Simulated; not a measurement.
## HfO$_{2}$: single-point calculation

System: HfO$_{2}$ (6 atoms in the cell).
Method: DFT PBEsol, scalar-relativistic, plane waves, PAW, PAW set soft_1, no spin polarisation.

The structure derives from a Materials Project entry. Figures and captions count atoms from 1; the log counts them from 0 in places.

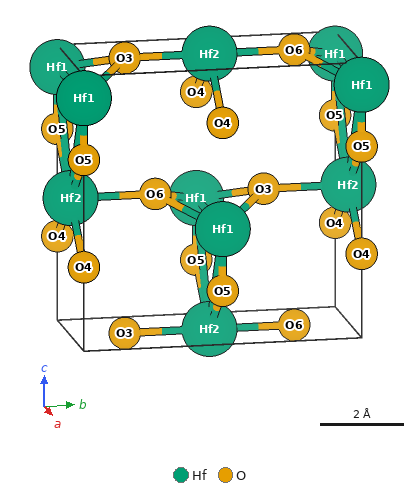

Figure 1. The structure as given in the input (ball-and-stick view of the cell 2 times as large as that of the calculation, set on its symmetry axes, seen slightly off an axis; atoms are numbered from 1 in the order of the input). An atom can appear more than once, as a periodic image.

**Key numbers**

| quantity | value |
| --- | --- |
| outcome | converged |
| space group (tolerance 0.01 Å) | Amm2 (38) |
| electrons treated | 76 |
| free energy | −33446.2902 eV |
| Fermi energy | 12.955 eV |
| gap on the k-point mesh | 1.97 eV |
| pressure | 27.56 GPa |
| largest force (length of the vector) | 31.424 eV/Å |
| hardware | 2 threads of Intel Xeon (Sapphire Rapids), 32 GiB of memory available, shared host |
| wall time | 17 s (CPU time 32 s) |
| peak memory | 0.49 GiB |

**Remarks**

The program warns: the PAW datasets were made with another functional. Spin–orbit coupling is left out, which matters for Hf.

**Input**
```yaml
crystal:
  lattice:
    - [4.8309714453, 0.0, 0.0]
    - [0.0, 4.8309714453, 0.0]
    - [0.0, 0.0, 3.2100772211]
  atoms:
    - { symbol: Hf, position: [-0.0807959533, -0.0807959533, 0.0] }
    - { symbol: Hf, position: [0.5, 0.5, 0.5] }
    - { symbol: O, position: [0.1949717253, 0.8050282747, 0.5] }
    - { symbol: O, position: [0.3050282747, 0.3050282747, 0.0] }
    - { symbol: O, position: [0.6949717253, 0.6949717253, 0.0] }
    - { symbol: O, position: [0.8050282747, 0.1949717253, 0.5] }
basis:
  ecutwfc: 420
kpoints:
  mp_grid: { grid: [6, 6, 8] }
hamiltonian:
  xc: pbesol
  pseudopotentials: { kind: paw, paw: { folder: soft_1 } }
scf:
  occupations: { method: gaussian, width: 0.05 }
output:
  forces: true
  stress: true
  eigenvalues: true
  write_density: true
  write_potential: true
  elf: true
  volumetric_format: npy
```

Command:
```bash
dft run input.yaml --threads 2 --pin off --max-ram 4096MiB --backend cpu --events-out ev --progress --plain --runs-dir out
```

**Output**
```
Warning: [file] the record states the generating functional pbe (its physics header spells it `PBE`), which answers neither for hamiltonian.xc's functional nor for the pbesol family's — results may be inconsistent (PPs are generated against a specific XC)
Warning: [file] the record states the generating functional pbe (its physics header spells it `PBE`), which answers neither for hamiltonian.xc's functional nor for the pbesol family's — results may be inconsistent (PPs are generated against a specific XC)
Engine: dft, x86_64-unknown-linux-gnu
Pseudopotentials: kind: paw
Pseudopotential: Hf, paw, valence charge 26, recommended cutoff 420 eV (normal), [file]
Pseudopotential: O, paw, valence charge 6, recommended cutoff 420 eV (normal), [file]
Functional definition: PBEsol
  exchange = pbesol_x
  correlation = pbesol_c
Crystal: 6 atoms, lattice volume = 74.918 Å³
Basis set: ecut = 420 eV, 1455 PW (Γ), exchange–correlation on 72×72×48 points (8 copies of the dense FFT grid, shifted against one another)
Bands: 46, of which v1, the nominal top of the filled ones, is band 38 counted from 1 (37 counted from 0)
Symmetry: 4 space group operations
Space group: Amm2 (ITA 38), of the structure as read, at distance tolerance 4.2e-5 Å
k-points: 65 of 288 (time reversal used)
Non-local potential: Hf, projectors of the file, l = 0: 3, l = 1: 2, l = 2: 2, l = 3: 3
Non-local potential: O, projectors of the file, l = 0: 2, l = 1: 2, l = 2: 1
PAW form: soft (Blöchl's): semilocal exchange-correlation on the pseudo side does not see the compensation charge
PAW frozen core: Hf, regenerated for the run's functional, and the local potential with it (the file was generated under x = pbe(κ = 0.804, μ = 0.2195149727645171), c = pbe(β = 0.06672455060314922))
PAW frozen core: O, regenerated for the run's functional, and the local potential with it (the file was generated under x = pbe(κ = 0.804, μ = 0.2195149727645171), c = pbe(β = 0.06672455060314922))
PAW one-centre angular grid: Hf, 590 points (default); XC on 64 Gauss nodes
PAW one-centre angular grid: O, 110 points (default); XC on 64 Gauss nodes
Initial density: superposition of atomic densities (chi_scale 0.1, normalization cell, long waves kept (reshape's long-wave potential 0.03 eV rms))
Initial wavefunctions: pseudopotential atomic-orbital guess
Functional: x = pbesol(κ = 0.804, μ = 0.12345679012345678), c = pbesol(β = 0.046)
SCF iter   1: F=—  HF=-33448.845898 eV  |F-HF|=—  |Δ(HF+E_count)|=         —  Δρ=1.11e-1  dr2=8.41e0  ethr=3.10e-3  ⟨swp⟩=4.7  Hψ=11942  notcnv=0  defer=3
preconditioner: auto → Resta (q_TF=auto, 2.735 Å⁻¹)  ε∞=4.6  [insulator: Δε(μ)=1.156 eV  Ē_g=19.209 eV  σ=0.050 eV  W_gap=1.00  n_scr=30 (ndim 8)  ℏωp=36.4 eV  f_vac=0.003  D(μ)=0.00/eV (n_scr^D=0)  ε∞_Penn≈4.6]
SCF iter   2: F=—  HF=-33446.984686 eV  |F-HF|=—  |Δ(HF+E_count)|=    1.86e0  Δρ=4.92e-2  dr2=1.86e0  ethr=3.10e-3  ⟨swp⟩=2.5  Hψ=6255  notcnv=0  defer=211
SCF iter   3: F=—  HF=-33446.441983 eV  |F-HF|=—  |Δ(HF+E_count)|=   5.43e-1  Δρ=1.63e-2  dr2=2.69e-1  ethr=2.45e-3  ⟨swp⟩=2.3  Hψ=5529  notcnv=0  defer=213
SCF iter   4: F=—  HF=-33446.276508 eV  |F-HF|=—  |Δ(HF+E_count)|=   1.65e-1  Δρ=8.31e-3  dr2=4.75e-2  ethr=3.54e-4  ⟨swp⟩=2.9  Hψ=5752  notcnv=0  defer=213
SCF iter   5: F=—  HF=-33446.290990 eV  |F-HF|=—  |Δ(HF+E_count)|=   1.45e-2  Δρ=2.41e-3  dr2=5.57e-3  ethr=6.25e-5  ⟨swp⟩=2.1  Hψ=5501  notcnv=0  defer=216
SCF iter   6: F=—  HF=-33446.289905 eV  |F-HF|=—  |Δ(HF+E_count)|=   1.08e-3  Δρ=6.70e-4  dr2=3.47e-4  ethr=7.33e-6  ⟨swp⟩=2.0  Hψ=5227  notcnv=0  defer=216
SCF iter   7: F=—  HF=-33446.290284 eV  |F-HF|=—  |Δ(HF+E_count)|=   3.79e-4  Δρ=4.09e-4  dr2=1.07e-4  ethr=4.56e-7  ⟨swp⟩=2.6  Hψ=5397  notcnv=0  defer=216
SCF iter   8: F=—  HF=-33446.290178 eV  |F-HF|=—  |Δ(HF+E_count)|=   1.06e-4  Δρ=1.63e-4  dr2=2.00e-5  ethr=1.41e-7  ⟨swp⟩=3.0  Hψ=5699  notcnv=0  defer=216
SCF iter   9: F=—  HF=-33446.290188 eV  |F-HF|=—  |Δ(HF+E_count)|=   1.02e-5  Δρ=4.78e-5  dr2=2.00e-6  ethr=2.63e-8  ⟨swp⟩=2.2  Hψ=5261  notcnv=0  defer=216
SCF iter  10: F=—  HF=-33446.290189 eV  |F-HF|=—  |Δ(HF+E_count)|=   1.49e-6  Δρ=1.56e-5  dr2=1.76e-7  ethr=2.63e-9  ⟨swp⟩=2.1  Hψ=4911  notcnv=0  defer=216
SCF iter  11: F=-33446.290189 eV  HF=-33446.290189 eV  |F-HF|=2.31e-9  |Δ(HF+E_count)|=   1.30e-7  Δρ=4.55e-6  dr2=1.10e-8  ethr=1.32e-10  ⟨swp⟩=18.1  Hψ=27071  notcnv=0
SCF 1 converged in 11 iterations: F = -33446.290189 eV  dr2 = 1.10e-8
  greatest PAW one-centre occupation: 0.999 electrons in one spin orbital (limit 2), on the Hf atom at site 1 (counted from 0), in its partial waves of l = 3
```

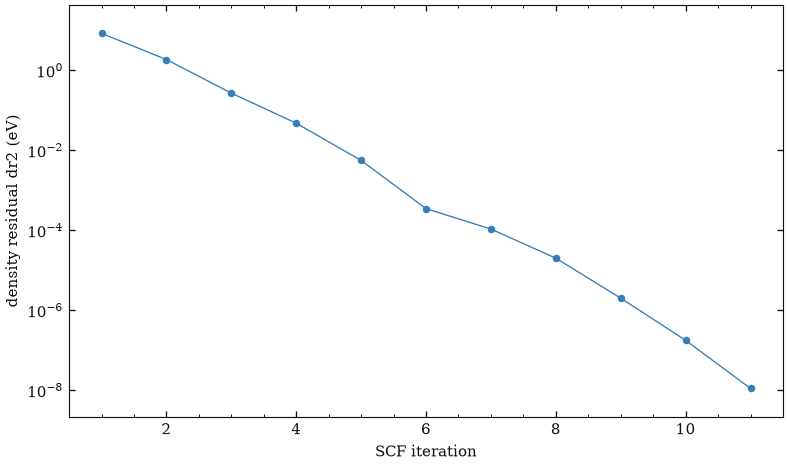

Figure 2. Convergence of the self-consistent field: density residual dr2 against the SCF iteration. The residual falls at every step.

```
SCF converged after 11 iterations
Free energy (F): -33446.290189 eV
Harris-Foulkes:  -33446.290189 eV  (|F-HF|=2.31e-9)
Internal energy: -33446.290189 eV  (E = F + TS)
E sigma→0 (E₀):  -33446.290189 eV
Fermi energy:    12.955030 eV
--- Per-component energies (eV) ---
  E_band       = -212.022191
  E_kinetic    = 1500.271811
  E_local      = -15920.266356  (includes V_loc(G=0)·N_el)
  E_nonlocal   = 357.225403
  E_hartree    = 7523.423497
  E_xc         = -813.744688
  E_vxc        = -874.341756  (∫ρ·V_xc dr)
  E_paw        = -15793.932809  (= ΣΔE_a)
  E_vpaw       = -321.759908  (= ΣTr[D̂ρ^β])
  E_aug_tail   = 0.003150  (compensation charges beyond the density's cutoff)
  E_ewald      = -10301.913462
  E_core_change = 2.643264  (= ΣΔE_core)
  E_smearing   = -0.000000  (= −TS)
  E_closure    = -0.000000  (closes the sum)
  Σ components = -33446.290189   (vs F -33446.290189, Δ=0.00e0)
--- Forces (eV/Å), atoms counted from 1 ---
  atom   1  Hf    22.22019125    22.22019125    -0.00000000
  atom   2  Hf    -4.64153038    -4.64153038     0.00000000
  atom   3  O     -0.97639782    -0.61180153     0.00000000
  atom   4  O      1.50269241     1.50269241    -0.00000000
  atom   5  O    -17.49327859   -17.49327859     0.00000000
  atom   6  O     -0.61180153    -0.97639782     0.00000000
  max |Σ_I F_I| component: 1.25e-4 eV/Å
--- Stress (GPa, compression-positive) ---
       41.273910      51.046332      -0.000000
       51.046332      41.273910      -0.000000
       -0.000000      -0.000000       0.121214
  P = ⅓ Tr σ = 27.5563 GPa (275.563 kbar)
--- Band table (eV; the first three rows and the last of 65) ---
  k-point 0: bands = ["-49.1722", "-48.8628", "-20.0668", "-18.0587", "-17.9192", "-17.7510", "-17.5058", "-17.2799", "-6.8138", "-5.2520", "-4.1932", "-3.7209", "0.9200", "0.9486", "0.9963", "1.0155", "1.0247", "1.0259", "1.0620", "1.3643", "1.3941", "1.4181", "1.5674", "1.5873", "1.6246", "1.6358", "5.3519", "5.5527", "5.7222", "6.4596", "8.7244", "9.1147", "9.9192", "10.0078", "10.2968", "10.4499", "10.7272", "11.9676", "13.9425", "15.2627", "16.6366", "17.0353", "17.1302", "18.3280", "19.4616", "20.1585"]
  k-point 1: bands = ["-49.1689", "-48.8600", "-20.0571", "-18.0523", "-17.9093", "-17.8395", "-17.4919", "-17.3658", "-6.6945", "-5.1812", "-4.2500", "-3.7517", "0.9223", "0.9548", "0.9976", "1.0124", "1.0167", "1.0346", "1.0567", "1.3597", "1.3903", "1.4077", "1.5693", "1.5861", "1.6212", "1.6389", "5.3010", "5.5632", "5.8935", "6.6642", "8.6734", "9.0978", "9.5433", "9.9256", "10.1296", "10.3413", "10.9635", "11.8641", "14.3318", "15.4999", "16.3959", "17.0971", "17.4579", "18.2968", "19.3095", "20.4183"]
  k-point 2: bands = ["-49.1610", "-48.8532", "-20.0355", "-18.0679", "-18.0159", "-17.8857", "-17.5603", "-17.4577", "-6.4587", "-5.0136", "-4.3879", "-3.7767", "0.9360", "0.9684", "0.9994", "1.0059", "1.0076", "1.0387", "1.0492", "1.3489", "1.3805", "1.3895", "1.5752", "1.5873", "1.6176", "1.6409", "5.1005", "5.6000", "6.3134", "7.1592", "8.7281", "8.8410", "8.9385", "9.5225", "10.3162", "10.3842", "10.8471", "11.5341", "15.1562", "16.1589", "16.1629", "17.0992", "18.2500", "18.5918", "19.1324", "20.6423"]
  k-point 64: bands = ["-49.1498", "-48.8436", "-20.0201", "-18.3097", "-18.0604", "-17.8577", "-17.7714", "-17.4116", "-6.2743", "-4.6620", "-4.6521", "-3.6938", "0.9737", "0.9863", "0.9925", "0.9945", "1.0006", "1.0383", "1.0704", "1.3163", "1.3757", "1.3904", "1.5849", "1.5967", "1.6220", "1.6311", "4.6611", "5.9857", "6.8456", "7.6478", "8.1502", "8.1686", "8.7991", "9.3560", "10.5929", "10.8042", "10.9227", "11.5638", "15.7147", "16.9216", "17.0030", "17.2767", "18.3422", "18.9787", "19.2780", "19.7145"]
```

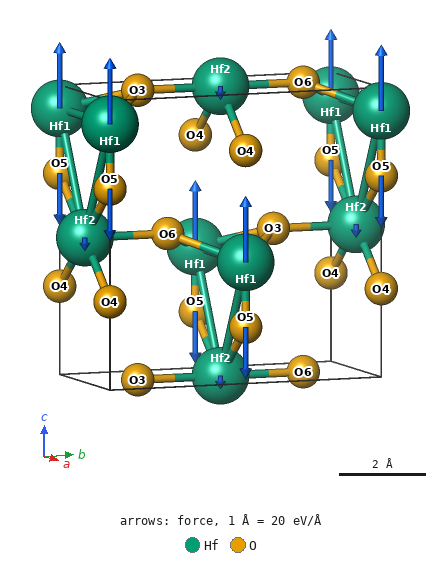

Figure 3. Forces on the atoms as blue arrows (ball-and-stick view of the cell 2 times as large as that of the calculation, set on its symmetry axes, seen slightly off an axis; atoms are numbered from 1 in the order of the input); the smallest are left out. The largest act on Hf1 (31.42 eV/Å); O5 (24.74 eV/Å). The geometry is not a stationary point of this energy.

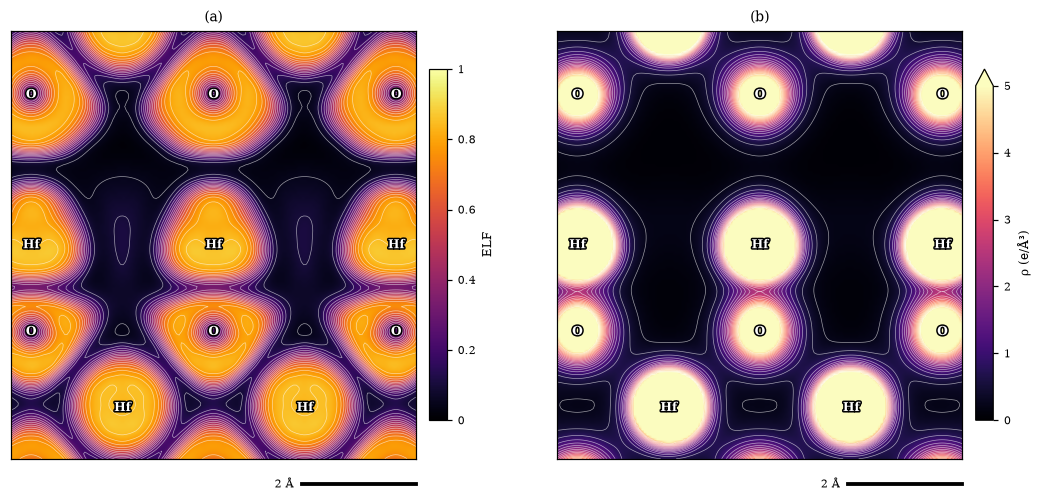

Figure 4. (a) ELF; (b) valence electron density on the (010) plane of the conventional cell. Hf–O (1.53 Å): ρ at the midpoint is about 2.7 e/Å³; the ELF peaks at about 0.75 in the valence shell of O, 0.5 Å from its nucleus, and drops to about 0.30 between the two atoms. Hf–Hf (3.21 Å): ρ at the midpoint is about 0.23 e/Å³; the ELF is about 0.15 at the midpoint. Away from the nuclei the density in this plane falls to 0.04 e/Å³ at its lowest. The strong features right at Hf lie inside the PAW spheres (semicore, d or f shells) and say nothing about bonding. In a PAW calculation such maps are meaningful between the atoms, not at the nuclei.

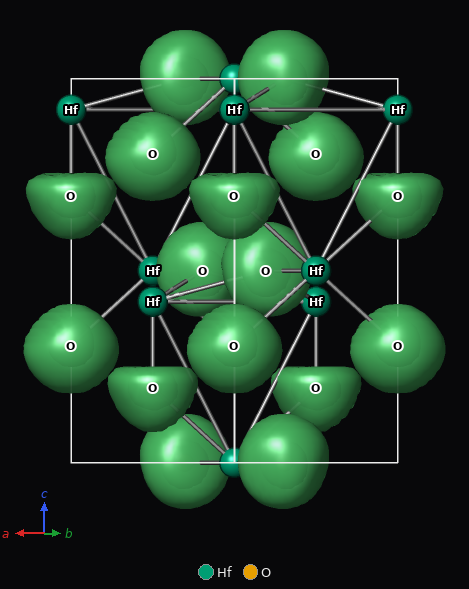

Figure 5. Isosurface of the ELF at 0.75 (green), seen along [110]. Only the valence region is drawn (cores and ρ < 0.01 e/Å³ removed). Sticks mark near contacts. The outline is the cell set on symmetry axes. Values along the shortest contacts: Hf–O (1.53 Å): the ELF peaks at about 0.75 in the valence shell of O, 0.5 Å from its nucleus, and drops to about 0.30 between the two atoms. Hf–Hf (3.21 Å): the ELF is about 0.15 at the midpoint.
